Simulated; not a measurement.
**HfH₂: single-point calculation**

The run: single-point calculation of HfH₂ (I4/mmm, 3 atoms in the cell). Method and program: DFT, PBEsol, paw_fr, spin-orbit coupling.

The structure derives from an entry of the Crystallography Open Database. Figures and captions count atoms from 1; the log counts them from 0 in places.

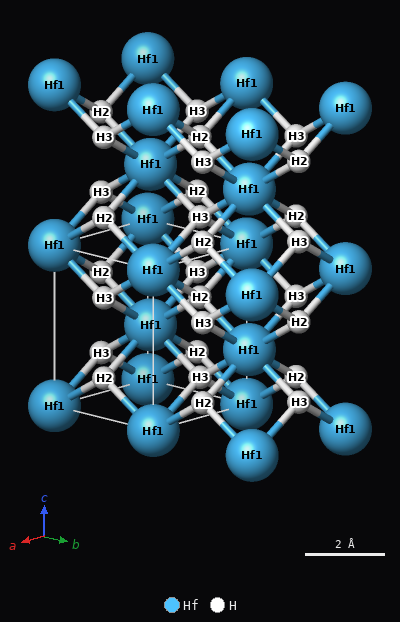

The input geometry (ball-and-stick view of the cell 2 times as large as that of the calculation, set on its symmetry axes, repeated 1 × 2 × 2, seen at an oblique angle; atoms are numbered from 1 in the order of the input). An atom can appear more than once, as a periodic image.

### Input
```yaml
crystal:
  lattice:
    - [-1.73187818712, 1.73187818712, 2.12030771136]
    - [1.73187818712, -1.73187818712, 2.12030771136]
    - [1.73187818712, 1.73187818712, -2.12030771136]
  atoms:
    - { symbol: Hf, position: [0.0, 0.0, 0.0] }
    - { symbol: H, position: [0.75, 0.25, 0.5] }
    - { symbol: H, position: [0.25, 0.75, 0.5] }
kpoints:
  mp_grid: { grid: [12, 12, 12] }
scf:
  occupations: { method: fermi_dirac, width: 0.1 }
hamiltonian:
  xc: pbesol
  pseudopotentials: { kind: paw_fr }
magnetization:
  noncollinear: true
  spin_orbit: true
output:
  forces: true
  stress: true
  eigenvalues: true
  eigenstates:
    nscf_kmesh: { grid: [14, 14, 14] }
    de_dk: true
    e_range: [-14, 14]
checkpoint:
  write: ck
  write_wavefunctions: false
basis:
  ecutwfc: "18.4 Ry"
```

Run as:
```bash
dft run input.yaml --threads 2 --pin off --max-ram 6144MiB --backend cpu --events-out ev --progress --plain --runs-dir out
```

### Output
```
Warning: basis.ecutwfc = 250.34475346308957 eV is below the records' recommended 420 eV, and the density's cutoff is lower with it unless basis.ecutrho_ratio is high enough to keep the records' density cutoff: compare with a run at a higher cutoff
Engine: dft, aarch64-unknown-linux-gnu
Pseudopotentials: kind: paw_fr
Pseudopotential: Hf, paw_fr, valence charge 26, recommended cutoff 420 eV (normal), Hf.paw#standard-fr
Pseudopotential: H, paw_fr, valence charge 1, recommended cutoff 420 eV (normal), H.paw#standard-fr
Functional definition: PBEsol
  exchange = pbesol_x
  correlation = pbesol_c
non-collinear run that drives no moment, with spin-orbit: no starting moment large enough to seed its density (crystal.atoms[].spin), no starting occupations that ask for one, no magnetisation constraint and no magnetic field, so the semilocal B_xc is pinned to zero
Crystal: 3 atoms, lattice volume = 25.439 Å³
Basis set: ecut = 250.34475346308957 eV, 225 PW (Γ), exchange–correlation on 36×36×36 points (8 copies of the dense FFT grid, shifted against one another)
Bands: 36, of which v1, the nominal top of the filled ones, is band 28 counted from 1 (27 counted from 0)
Symmetry: 16 space group operations + 16 with time reversal
Magnetic group: BNS 139.532 (UNI 1192), of the structure as read, at distance tolerance 2.9e-5 Å
k-points: 163 of 1728
Projection manifold: j_resolved (fully-relativistic pseudo-atomic orbitals)
Non-local potential: Hf, projectors of the file, l = 0: 3, l = 1: 4, l = 2: 4, l = 3: 6
Non-local potential: H, projectors of the file, l = 0: 2, l = 1: 2
PAW form: soft (Blöchl's): semilocal exchange-correlation on the pseudo side does not see the compensation charge
PAW frozen core: Hf, regenerated for the run's functional, and the local potential with it (the file was generated under x = pbe(κ = 0.804, μ = 0.2195149727645171), c = pbe(β = 0.06672455060314922))
PAW one-centre angular grid: Hf, 590 points (default); XC on 64 Gauss nodes
PAW one-centre angular grid: H, 110 points (default); XC on 64 Gauss nodes
Initial density: superposition of atomic densities (chi_scale 0.1, normalization cell, long waves kept (reshape's long-wave potential 0.00 eV rms))
Initial wavefunctions: pseudopotential atomic-orbital guess
Functional: x = pbesol(κ = 0.804, μ = 0.12345679012345678), c = pbesol(β = 0.046)
SCF iter   1: F=—  HF=-15649.298020 eV  |F-HF|=—  |Δ(HF+E_count)|=         —  Δρ=9.81e-2  dr2=2.04e0  dr2_m=0.00e0 (ungated)  ethr=3.10e-3  |M|=0.00e0 ∫|m|=0.00e0 μB  |m|>n=0.0e0 m-floor=0.0e0 τ_xc=0.0e0  β_m=0.30  ⟨swp⟩=5.2  Hψ=11645  notcnv=0  defer=6
preconditioner: auto → Kerker (q_TF=auto, 2.772 Å⁻¹)  [metal: Δε(μ)=0.008 eV  Ē_g=17.501 eV  σ=0.100 eV  W_gap=0.02  n_scr=12 (ndim 8)  ℏωp=37.5 eV  f_vac=0.000  D(μ)=0.51/eV (n_scr^D=0)]
spin=Noncollinear: Kerker preconditioning applied to the charge; magnetization (m_x, m_y, m_z) channels mix plain (no charge-response kernel on spin).
SCF iter   2: F=—  HF=-15648.594077 eV  |F-HF|=—  |Δ(HF+E_count)|=   7.04e-1  Δρ=6.47e-2  dr2=9.26e-1  dr2_m=0.00e0 (ungated)  ethr=3.10e-3  |M|=0.00e0 ∫|m|=0.00e0 μB  |m|>n=0.0e0 m-floor=0.0e0 τ_xc=0.0e0  β_m=0.52  ⟨swp⟩=3.0  Hψ=6392  notcnv=0  defer=214
SCF iter   3: F=—  HF=-15648.195862 eV  |F-HF|=—  |Δ(HF+E_count)|=   3.98e-1  Δρ=1.53e-2  dr2=5.41e-2  dr2_m=0.00e0 (ungated)  ethr=3.10e-3  |M|=0.00e0 ∫|m|=0.00e0 μB  |m|>n=0.0e0 m-floor=0.0e0 τ_xc=0.0e0  β_m=0.73  ⟨swp⟩=2.1  Hψ=6262  notcnv=0  defer=218
SCF iter   4: F=—  HF=-15648.188210 eV  |F-HF|=—  |Δ(HF+E_count)|=   7.65e-3  Δρ=4.36e-3  dr2=2.14e-3  dr2_m=0.00e0 (ungated)  ethr=1.93e-4  |M|=0.00e0 ∫|m|=0.00e0 μB  |m|>n=0.0e0 m-floor=0.0e0 τ_xc=0.0e0  β_m=0.86  ⟨swp⟩=2.0  Hψ=6031  notcnv=0  defer=212
SCF iter   5: F=—  HF=-15648.187583 eV  |F-HF|=—  |Δ(HF+E_count)|=   6.27e-4  Δρ=4.84e-4  dr2=4.73e-5  dr2_m=0.00e0 (ungated)  ethr=7.64e-6  |M|=0.00e0 ∫|m|=0.00e0 μB  |m|>n=0.0e0 m-floor=0.0e0 τ_xc=0.0e0  β_m=0.93  ⟨swp⟩=2.0  Hψ=5090  notcnv=0  defer=212
SCF iter   6: F=—  HF=-15648.187592 eV  |F-HF|=—  |Δ(HF+E_count)|=   8.54e-6  Δρ=1.85e-4  dr2=7.58e-6  dr2_m=0.00e0 (ungated)  ethr=1.69e-7  |M|=0.00e0 ∫|m|=0.00e0 μB  |m|>n=0.0e0 m-floor=0.0e0 τ_xc=0.0e0  β_m=0.97  ⟨swp⟩=2.0  Hψ=4971  notcnv=0  defer=212
SCF iter   7: F=—  HF=-15648.187591 eV  |F-HF|=—  |Δ(HF+E_count)|=   8.95e-7  Δρ=3.91e-5  dr2=4.03e-7  dr2_m=0.00e0 (ungated)  ethr=2.71e-8  |M|=0.00e0 ∫|m|=0.00e0 μB  |m|>n=0.0e0 m-floor=0.0e0 τ_xc=0.0e0  β_m=0.98  ⟨swp⟩=3.0  Hψ=5177  notcnv=0  defer=212
SCF iter   8: F=—  HF=-15648.187591 eV  |F-HF|=—  |Δ(HF+E_count)|=   2.09e-7  Δρ=8.49e-6  dr2=1.92e-8  dr2_m=0.00e0 (ungated)  ethr=1.44e-9  |M|=0.00e0 ∫|m|=0.00e0 μB  |m|>n=0.0e0 m-floor=0.0e0 τ_xc=0.0e0  β_m=0.99  ⟨swp⟩=2.8  Hψ=4878  notcnv=0  defer=212
SCF iter   9: F=—  HF=-15648.187591 eV  |F-HF|=—  |Δ(HF+E_count)|=   3.97e-9  Δρ=1.14e-6  dr2=2.75e-10  dr2_m=0.00e0 (ungated)  ethr=6.85e-11  |M|=0.00e0 ∫|m|=0.00e0 μB  |m|>n=0.0e0 m-floor=0.0e0 τ_xc=0.0e0  β_m=1.00  ⟨swp⟩=2.3  Hψ=3820  notcnv=0  defer=212
SCF iter  10: F=-15648.187591 eV  HF=-15648.187591 eV  |F-HF|=0.00e0  |Δ(HF+E_count)|=  4.00e-11  Δρ=1.60e-7  dr2=2.85e-12  dr2_m=0.00e0 (ungated)  ethr=1.00e-12  |M|=0.00e0 ∫|m|=0.00e0 μB  |m|>n=0.0e0 m-floor=0.0e0 τ_xc=0.0e0  ⟨swp⟩=5.9  Hψ=12745  notcnv=0
SCF 1 converged in 10 iterations: F = -15648.187591 eV  dr2 = 2.85e-12
  greatest PAW one-centre occupation: 0.997 electrons in one spin orbital (limit 2), on the Hf atom at site 0 (counted from 0), in its partial waves of l = 3
```

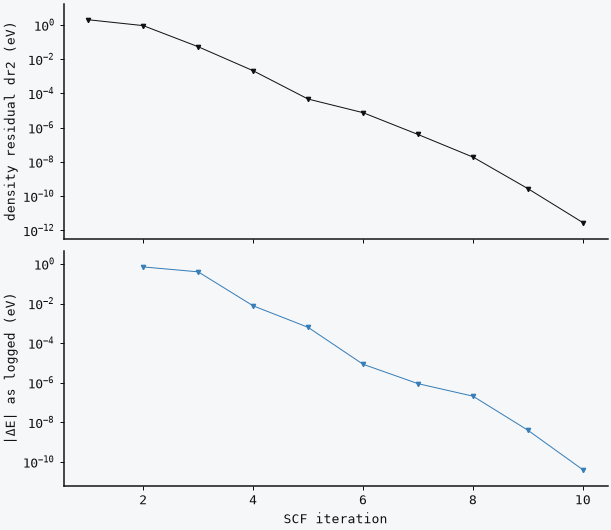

Convergence of the self-consistent field: density residual dr2 and size of the energy change against the SCF iteration. The residual falls at every step.

```
NSCF: frozen V_eff on 244 k-points
SCF converged after 10 iterations
Magnetization: |M| = 0.0000 μB,  M = (+0.0000, +0.0000, +0.0000) μB
Absolute magnetization: 0.0000 μB (∫|m|)
  site 0: m = (+0.0000, +0.0000, +0.0000) μB, |m| = 0.0000 μB  (R = 0.84 Å)
  site 1: m = (+0.0000, +0.0000, +0.0000) μB, |m| = 0.0000 μB  (R = 0.84 Å)
  site 2: m = (+0.0000, +0.0000, +0.0000) μB, |m| = 0.0000 μB  (R = 0.84 Å)
Free energy (F): -15648.187591 eV
Harris-Foulkes:  -15648.187591 eV  (|F-HF|=0.00e0)
Internal energy: -15648.171019 eV  (E = F + TS)
E sigma→0 (E₀):  -15648.179305 eV
Entropy (-TS):   -0.016572 eV (-5.524 meV/atom)
Fermi energy:    18.778930 eV
--- Per-component energies (eV) ---
  E_band       = -19.183807
  E_kinetic    = 457.394975
  E_local      = -5269.997718  (includes V_loc(G=0)·N_el)
  E_nonlocal   = -1203.936348
  E_hartree    = 2472.364328
  E_xc         = -317.060962
  E_vxc        = -291.721448  (∫ρ·V_xc dr)
  E_paw        = -6860.074792  (= ΣΔE_a)
  E_vpaw       = 1344.345006  (= ΣTr[D̂ρ^β])
  E_aug_tail   = 0.003091  (compensation charges beyond the density's cutoff)
  E_ewald      = -4928.119599
  E_core_change = 1.256006  (= ΣΔE_core)
  E_smearing   = -0.016572  (= −TS)
  E_closure    = -0.000000  (closes the sum)
  Σ components = -15648.187591   (vs F -15648.187591, Δ=0.00e0)
--- Forces (eV/Å), atoms counted from 1 ---
  atom   1  Hf     0.00000000     0.00000000     0.00000000
  atom   2  H      0.00000000     0.00000000     0.00000000
  atom   3  H      0.00000000     0.00000000     0.00000000
  max |Σ_I F_I| component: 3.79e-19 eV/Å
--- Stress (GPa, compression-positive) ---
       -0.909744       0.000000       0.000000
        0.000000      -0.909744       0.000000
        0.000000      -0.000000      -0.599876
  P = ⅓ Tr σ = -0.8065 GPa (-8.065 kbar)
--- Band table (eV; the first three rows and the last of 163) ---
  k-point 0: bands = ["-43.9457", "-43.9457", "-17.9991", "-17.9991", "-10.0773", "-10.0773", "-10.0331", "-10.0331", "3.5503", "3.5503", "3.5828", "3.5828", "3.5941", "3.5941", "5.3212", "5.3212", "5.3677", "5.3677", "5.3710", "5.3710", "5.4002", "5.4002", "7.3460", "7.3460", "17.8418", "17.8418", "18.1995", "18.1995", "18.3592", "18.3592", "19.2468", "19.2468", "20.5937", "20.5937", "22.1115", "22.1115"]
  k-point 1: bands = ["-43.9432", "-43.9432", "-18.0164", "-18.0164", "-10.1192", "-10.1192", "-10.0549", "-10.0549", "3.5450", "3.5450", "3.5739", "3.5739", "3.5809", "3.5809", "5.3200", "5.3200", "5.3504", "5.3504", "5.3626", "5.3626", "5.3884", "5.3884", "7.5906", "7.5906", "16.2923", "16.2923", "18.4877", "18.4877", "19.3250", "19.3250", "20.1093", "20.1093", "20.3396", "20.3396", "21.9382", "21.9382"]
  k-point 2: bands = ["-43.9343", "-43.9343", "-18.0451", "-18.0451", "-10.2252", "-10.2252", "-10.0953", "-10.0953", "3.5590", "3.5590", "3.5803", "3.5803", "3.5907", "3.5907", "5.3345", "5.3345", "5.3635", "5.3635", "5.3706", "5.3706", "5.3932", "5.3932", "8.3037", "8.3037", "14.8440", "14.8440", "18.9991", "18.9991", "19.3747", "19.3747", "19.7568", "19.7568", "21.9226", "21.9226", "22.4252", "22.4252"]
  k-point 162: bands = ["-43.8825", "-43.8825", "-18.2411", "-18.2411", "-10.6472", "-10.6472", "-10.4546", "-10.4546", "3.5472", "3.5472", "3.5572", "3.5572", "3.5722", "3.5722", "5.3270", "5.3270", "5.3382", "5.3382", "5.3588", "5.3588", "5.3685", "5.3685", "10.8294", "10.8294", "14.6862", "14.6862", "14.8843", "14.8843", "23.4352", "23.4352", "23.4935", "23.4935", "23.8992", "23.8992", "23.9435", "23.9435"]
--- Fermi surface from the table of eigenstates, both spin states counted (twice the sheets' area in a run without spin) ---
  How far the three rows differ hints at the mesh's error and does not bound it.
  reading                E - E_F (eV)   area (Å⁻²)  resistivity times mean free path along x, y, z (Ω·m²), under one mean free path over the surface
  by tetrahedra               -0.0125        9.530  3.3215e-15  3.3215e-15  3.0026e-15
  by the states' slopes       -0.0284       14.062  2.3116e-15  2.3116e-15  1.9427e-15
  on every second point  not read: on its mesh, or on one of the eight of every second point, the electrons fill whole bands (an insulator's do; a metal wants a denser output.eigenstates.nscf_kmesh)
```

### Results in brief

```csv
quantity,value
outcome,converged
space group (tolerance 0.01 Å),I4/mmm (139)
electrons treated,28
free energy,−15648.1876 eV
Fermi energy,18.779 eV
net moment of the cell,0.00 μB
integrated absolute moment,0.00 μB
pressure,−0.81 GPa
largest force (length of the vector),under 0.001 eV/Å
hardware,"2 threads of Arm Neoverse V1, 24 GiB of memory available, shared host"
wall time,21 s (CPU time 41 s)
peak memory,0.49 GiB
```

### Remarks

Settings chosen away from the usual ones: basis.ecutwfc = "18.4 Ry". These settings are looser than, or depart from, a standard set-up, so the numbers are not reference values for this system. The program warns: the cutoff is below the recommended one.
